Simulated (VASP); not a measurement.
# CaMoO₄: electron bands

CaMoO₄ in the tetragonal space group I4₁/a, a = 5.224 Å and c = 11.428 Å. These bands were calculated in VASP with the PBEsol functional (8 × 8 × 8 k-points). Dots are the computed points. Zero is the top of the valence band.

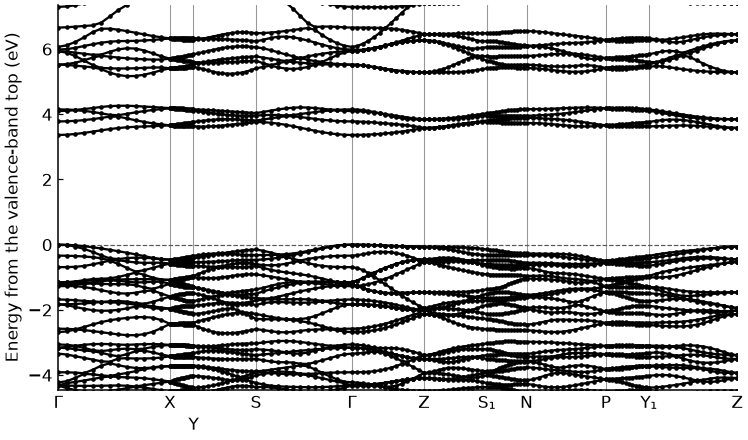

Both band edges lie at Γ on this path. The smallest gap on the path, 3.36 eV, is a vertical one to within 0.01 eV. The uppermost set of filled bands, 14 in number, spans 2.8 eV on these lines. PBEsol as a rule gives too small a gap, so the measured one is probably larger. The run leaves out spin–orbit coupling, which splits some of these bands by up to a few tenths of an eV.

Run time: 12 min on 8 MPI ranks of AMD EPYC 7R43 (Zen 3), shared host (VASP, SCF and bands, PBEsol, CaMoO4, 12 atoms, k-mesh 8×8×8, cutoff 520 eV).
